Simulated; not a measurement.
# ZrO2 (P2_1/c): a many-body input that goes wrong, and its mend

What is wrong with this input for ZrO2 (P2_1/c)?

Method: G0W0 on r2SCAN, plane waves, PAW.

## 1. Starting point

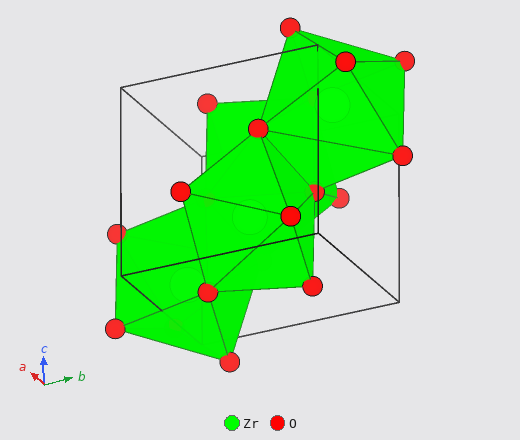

The starting structure, seen from a free direction (zirconium green, oxygen red). Some periodic images of atoms are drawn too.

The cell and positions come from the Crystallography Open Database and are kept as given unless a step says otherwise. The default PAW set here is soft_2. Its files were made with PBE.

## 2. First try

The input, input.yaml:

```yaml
crystal:
  lattice:
    - [5.1487, 0.0, 0.0]
    - [0.0, 5.2023, 0.0]
    - [-0.8477618041, 0.0, 5.2551587544]
  atoms:
    - { symbol: Zr, position: [0.2762, 0.0397, 0.209] }
    - { symbol: Zr, position: [0.7238, 0.5397, 0.291] }
    - { symbol: Zr, position: [0.7238, 0.9603, 0.791] }
    - { symbol: Zr, position: [0.2762, 0.4603, 0.709] }
    - { symbol: O, position: [0.449, 0.7559, 0.4792] }
    - { symbol: O, position: [0.551, 0.2559, 0.0208] }
    - { symbol: O, position: [0.551, 0.2441, 0.5208] }
    - { symbol: O, position: [0.449, 0.7441, 0.9792] }
    - { symbol: O, position: [0.0694, 0.3315, 0.3463] }
    - { symbol: O, position: [0.9306, 0.8315, 0.1537] }
    - { symbol: O, position: [0.9306, 0.6685, 0.6537] }
    - { symbol: O, position: [0.0694, 0.1685, 0.8463] }
kpoints:
  mp_grid: { grid: [2, 2, 2], shift: [0.5, 0.5, 0.5] }
hamiltonian:
  xc: r2scan
scf:
  occupations: { method: fixed }
gw:
  n_empty_bands: 148
  ecut_chi: 60
  qp_bands: [v4, c4]
  qp_kpoints: band_edges
  screening: { model: contour_deformation }
```

Run with:

```
> dft run input.yaml --threads 3 --pin off --max-ram 92160MiB --backend cpu --events-out ev --progress --plain --runs-dir out
```

Numbers of over 12 decimals in the logs are rounded to 6 here.

Output:

```text
Error: gw: with kpoints.mp_grid.shift ≠ [0,0,0] (counting kpoints.further_shifts) — the screening and self-energy sums and their Coulomb-singularity correction are built for an unshifted (Γ-centred) SCF mesh only — a shifted mesh is not wired; use shift: [0,0,0]
```

Wall time 0.05 s (3 threads of AMD EPYC 7R13 (Zen 3), shared host); peak memory 0.038 GiB.

**Diagnosis.**

The input was rejected at the start.

The program's message: “Error: gw: with kpoints.mp_grid.shift ≠ [0,0,0] (counting kpoints.further_shifts) — the screening and self-energy sums and their Coulomb-singularity correction are built for an unshifted (Γ-centred) S …”

The fault: shifted k mesh. The sums over q need a Γ-centred mesh.

## 3. A better input

G0W0 replaces the xc potential by the self-energy, built once from these orbitals. Only a window of levels is corrected, while the sums run over the empty bands that the input names.

input.yaml: that of step 2 with these lines changed.

```diff
@@ -19,3 +19,3 @@
 kpoints:
-  mp_grid: { grid: [2, 2, 2], shift: [0.5, 0.5, 0.5] }
+  mp_grid: { grid: [2, 2, 2] }
 hamiltonian:
@@ -25,4 +25,4 @@
 gw:
-  n_empty_bands: 148
-  ecut_chi: 60
+  n_empty_bands: 358
+  ecut_chi: 108
   qp_bands: [v4, c4]
```

Run with:

```
> dft run input.yaml --threads 3 --pin off --max-ram 92160MiB --backend cuda --events-out ev --progress --plain --runs-dir out --devices 1 --max-vram 13GiB
```

Output:

```text
GPUs: using 1 of 1 available (devices: 1).
[...]
device memory: the entry about to start is reckoned to put 3.0 GiB on a device that reports 54.7 GiB free (of which the cap on the GPU budget leaves the run 13.0 GiB)
GPU FFT provider: cuFFT
GPU libraries: cuBLAS 13.8.2, cuFFT 12.4.0, cuSOLVER 12.3.4
Crystal: 12 atoms, lattice volume = 140.760 Å³
Basis set: ecut = 500 eV, 3617 PW (Γ), exchange–correlation on 160×160×160 points (64 copies of the dense FFT grid, shifted against one another)
Bands: 60, of which v1, the nominal top of the filled ones, is band 48 counted from 1 (47 counted from 0)
Symmetry: 4 space group operations
[...]
k-points: 8
[...]
GPU buffer pool allocated for 64000 grid points (all kernels)
GPU transforms: local potential and band sums: pruned to the plane-wave sphere, on 40×40×40
[...]
0    45      9.5878   -25.8179     4.5226   -21.1001  0.7668     9.3922     9.3927  root
     0    46      9.6843   -26.3879     4.5479   -21.6501  0.7717     9.4940     9.4944  root
     0    47      9.9743   -26.5417     4.5836   -21.7925  0.7712     9.8084     9.8087  root
     0    48     10.2006   -25.8680     4.6372   -21.0591  0.7621    10.0285    10.0288  root
     0    49     14.7244   -10.0707    -5.0276   -15.9695  0.8142    15.6030    15.5955  root
     0    50     15.0989   -10.8699    -5.3808   -17.2606  0.8064    16.1199    16.1088  root
     0    51     15.3461   -11.1697    -5.0293   -17.1954  0.8042    16.3532    16.3426  root
     0    52     15.6368   -11.1883    -5.4054   -17.6384  0.7983    16.6945    16.6815  root
[...]
7    49     14.7831   -10.9159    -4.8588   -16.7136  0.8088    15.7307    15.7220  root
     7    50     14.7831   -10.9159    -4.8588   -16.7136  0.8088    15.7307    15.7220  root
     7    51     15.3301   -10.8722    -5.1375   -16.9858  0.8068    16.3164    16.3063  root
     7    52     15.3301   -10.8722    -5.1375   -16.9858  0.8068    16.3164    16.3063  root
[key lines of the parts left out:]
SCF converged after 8 iterations
Free energy (F): -21352.871986 eV
Fermi energy:    10.200577 eV
```

Wall time 25 s (1 × NVIDIA H100 80GB HBM3 (shared by 6 runs) with 3 threads); peak memory 1.6 GiB; 19 s of CPU time.

Reading the cycles: dr2 is the Hartree energy of the density residual (eV), the measure of convergence; HF is the Harris–Foulkes estimate of the energy, which meets the free energy F at convergence.

Numbers from this step:

```yaml
bands_summed: 406
rpa_eps_infinity_on_this_mesh_eigenvalues: 4.379, 4.708, 4.736
plane_waves_in_the_screening_matrix: 363
q_points_in_the_mesh: 8
g0w0_gap_on_the_mesh: 5.253 eV
k_of_the_valence_top: 0, 0, 0
k_of_the_conduction_bottom: -0.5, 0, 0
starting_gap_on_the_mesh: 4.162 eV
z_at_the_valence_top: 0.7621
z_at_the_conduction_bottom: 0.8122
least_direct_g0w0_gap_on_the_computed_points: 5.336 eV
```

The gap on the mesh goes from 4.16 eV to 5.25 eV, a correction of +1.09 eV. Between the two edge states, bare exchange in place of the xc potential would open the gap by 10.55 eV, and correlation takes back 9.46 eV.

## 4. Summary of results

```
first try  : refused after 0.05 s
better run : G0W0 gap on the mesh 5.25 eV (2×2×2 mesh, 358 empty bands, screening to 108 eV)
```

In words: The second run differs in: empty bands, screening cutoff (eV) and mesh shift. Bands and cutoff are finite, so the gap is not at the basis limit. The miss can reach some tenths of an eV and take either sign; the mesh is an error of its own. The 2×2×2 mesh is coarse for this cell (its supercell is 10 Å along the shortest edge). The RPA ε∞ on it, from the r2SCAN start, is 4.38, 4.71 and 4.74; such meshes misread the long-range screening, most where the gap is narrow. The many-body steps are scalar-relativistic: spin-orbit coupling is not in them.

[Paths, hosts, dates, memory and timing lines, banners, echoed tables and standing remarks are left out of the program output.]

[Logs are printed without paths, hosts, clocks, repeated set-up lines and the standing remarks that a program may print on its own settings, such as how far it seeks lower states.]

[Runs of the session that timed out or met a known fault of the program may be left out.]

[Cells called generated may have been cut or substituted from an entry of the Crystallography Open Database or the Materials Project.]

[Hosts, paths, dates, database ids (printed as entryN), source tags and the programs' standing remarks are cut or masked in the printed files.]
